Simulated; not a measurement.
# CaNiN: density of states by spin

CaNiN in the tetragonal space group P4₂/mmc; a = 3.581 Å and c = 7.010 Å. Computed with r²SCAN (a plane-wave cutoff of 500 eV and 8 × 8 × 4 k-points); the density of states was taken on 12 × 12 × 6 k-points. Moments: Ni 0.3 μB, all in one direction; whether another order lies lower isn't shown here. The curves are smoothed (Gaussian, σ = 0.1 eV).

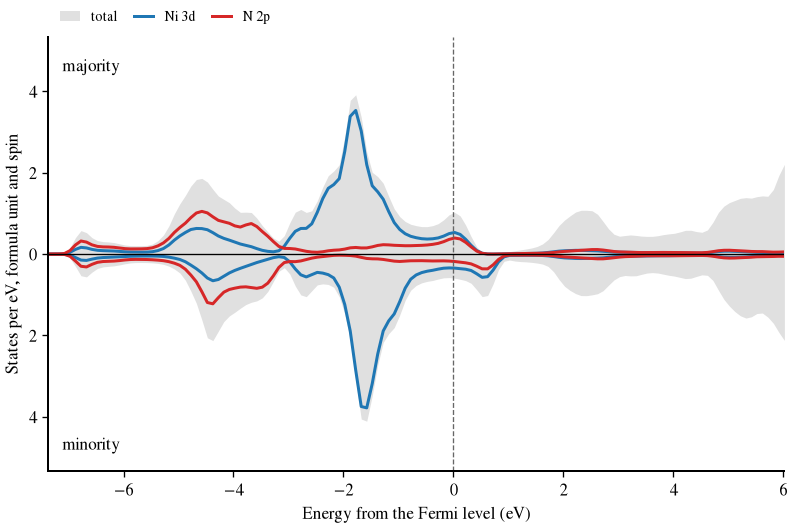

Filled majority states outnumber filled minority ones by 0.33 per formula unit: that is the net spin moment in μB. At the Fermi level the two spins have 1.0 (majority) and 0.59 (minority) states per eV and formula unit. Majority states prevail there. Averaged over filled and empty states, the Ni 3d states of the two spins are centred at −2.09 and −1.73 eV, an exchange splitting of 0.36 eV. Another magnetic order would change the states at the Fermi level.

Cost of the run (SCF, bands and DOS, r2SCAN, spin-polarised, CaNiN, 6 atoms, k-mesh 8×8×4, cutoff 500 eV, dense mesh 12×12×6): 68 s of wall time on 4 threads of AMD EPYC 9R14 (Zen 4), shared host.
